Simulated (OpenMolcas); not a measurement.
## Run report: Ce³⁺, multiconfigurational calculation

System: Ce³⁺, among 12 point charges of −1 e at 2.65 Å, cuboctahedron (Oh), whose field is part of the energies.
Method: state-averaged SS-CASPT2, IPEA shift 0.25, imaginary shift 0.1 hartree, closed shells 5s 5p correlated, active space 1 electron in the shell 4f, basis ANO-RCC-VDZP, DKH2 scalar Hamiltonian, spin-orbit coupling by RASSI with atomic mean-field integrals (OpenMolcas).

### Input
```
&GATEWAY
Coord
1

Ce 0.0 0.0 0.0
Basis=ANO-RCC-VDZP
Group=XYZ
NoMove
AngMom=0.0 0.0 0.0
AMFI
XField
6 Angstrom 0
1.873833 1.873833 0.000000 -1.000000
1.873833 -1.873833 0.000000 -1.000000
0.000000 1.873833 1.873833 -1.000000
0.000000 1.873833 -1.873833 -1.000000
1.873833 0.000000 1.873833 -1.000000
1.873833 0.000000 -1.873833 -1.000000
&SEWARD
&RASSCF
FileOrb=start.orb
Symmetry=2
Spin=2
nActEl=1 0 0
Inactive=15 12
Ras2=0 7
CIRoot=7 7 1
SDav=7
CIMx=300
Iter=120 100
PrWF=0.3
OrbListing=Nothing
MaxOrb=0
>>> COPY $Project.JobIph JOB001
&RASSI
NrOfJobIphs=1 7
1 2 3 4 5 6 7
IphNames
JOB001
EJob
SpinOrbit
DIPRint=1.0
SOCoupling=1000.0
Subsets=2
Property=9
'ANGMOM' 1 'ANGMOM' 2 'ANGMOM' 3 'MLTPL  1' 1 'MLTPL  1' 2 'MLTPL  1' 3
'AMFI' 1 'AMFI' 2 'AMFI' 3
SOProperty=3
'ANGMOM' 1 'ANGMOM' 2 'ANGMOM' 3
>>> COPY JOB001 $Project.JobIph
&CASPT2
Multistate=7 1 2 3 4 5 6 7
NoMult
Frozen=14 9
IPEA=0.25
Imaginary=0.1
MaxIter=60
WThr=0.0 0.3 0.05
PrWF=0.5
NoMix
```

The file start.orb holds starting orbitals from an earlier step. A driver script formed the levels outside the program, from RASSI's spin-orbit matrix and the CASPT2 energies (for multi-state variants, the effective Hamiltonian), averaged over the components of each term or state. The log and the time are those of the CASPT2 step.

Command:
```bash
OMP_NUM_THREADS=1 MOLCAS_MEM=2252 MOLCAS_PROJECT=a pymolcas a.inp > a.log  # once for each step of the input, in one work folder
```

### The program's output (extracts)
```
--- CASPT2 ---
Orbital specifications:
      -----------------------

      Symmetry species                           1   2
                                                ag  au
      Frozen orbitals                           14   9
      Inactive orbitals                          1   3
      Active orbitals                            0   7
      Secondary orbitals                        21  13
      Deleted orbitals                           0   0
      Number of basis functions                 36  32
Type of calculation                        SS-CASPT2
      Fock operator                              state-specific
      IPEA shift                                 0.25
      Real shift                                 0.00
      Imaginary shift                            0.10
      The input orbitals will be transformed to quasi-canonical
Reference energy:       -8859.2385525208
      E2 (Non-variational):      -0.1715319110
      Shift correction:          -0.0001787011
      E2 (Variational):          -0.1717106121
      Total energy:           -8859.4102631328
      Residual norm:              0.0000005816
      Reference weight:           0.94915
      Contributions to the CASPT2 correlation energy
      Active & Virtual Only:         -0.0000000000
      One Inactive Excited:          -0.0259516650
      Two Inactive Excited:          -0.1455802460
Reference energy:       -8859.2385525207
      E2 (Non-variational):      -0.1711064633
      Shift correction:          -0.0001762702
      E2 (Variational):          -0.1712827335
      Total energy:           -8859.4098352542
      Residual norm:              0.0000005275
      Reference weight:           0.94947
      Contributions to the CASPT2 correlation energy
      Active & Virtual Only:         -0.0000000000
      One Inactive Excited:          -0.0255240960
      Two Inactive Excited:          -0.1455823672
::    CASPT2 Root  1     Total energy:  -8859.41026313
::    CASPT2 Root  2     Total energy:  -8859.40983525
::    CASPT2 Root  3     Total energy:  -8859.41033580
::    CASPT2 Root  4     Total energy:  -8859.40834562
::    CASPT2 Root  5     Total energy:  -8859.40894805
::    CASPT2 Root  6     Total energy:  -8859.40896341
::    CASPT2 Root  7     Total energy:  -8859.40896365
```

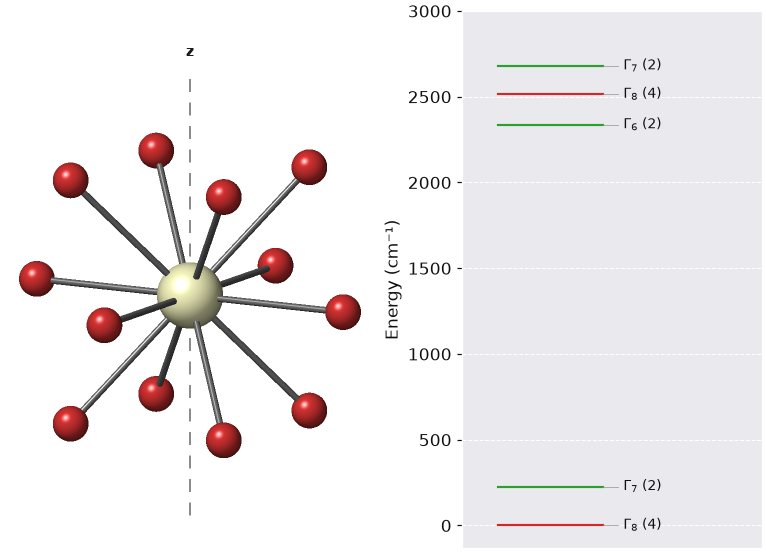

Ce³⁺ (4f) among 12 point charges of −1 e at 2.65 Å, arranged as: cuboctahedron (Oh), with its levels. Labels give the representation in O, Td, D4 or D3 as the site allows (double group for half-integer spin) where it could be assigned and, in brackets, the degeneracy; spin-free states, where drawn, share the zero of the spin-orbit levels. The ground level is Γ₈, 4-fold degenerate, 100 % from states of spin multiplicity 2, effective J = 2.50, with |mJ| = 1/2 the largest share (50 %). The next level lies at 226 cm⁻¹ (Γ₇). The lowest J multiplet spreads over 226 cm⁻¹.

### Key numbers

| quantity | value |
| --- | --- |
| outcome | converged |
| energy of the lowest spin-free term | −8859.41014 hartree |
| energy of the lowest spin-orbit level | −8859.41606 hartree |
| CASPT2 correlation energy | −0.1716 hartree |
| largest spread among components of a term | 109.9 cm⁻¹ |
| lowest reference weight | 0.949 |
| hardware | 1 thread of Arm Neoverse V1, 24 GiB of memory available, shared host |
| wall time | 1.5 s |

### Notes

The components of ²T1, which symmetry makes degenerate, are split by 110 cm⁻¹ in CASPT2. This is an artefact; the levels of such states rest on averages and are uncertain by about as much. Limits: point charges have no covalency.
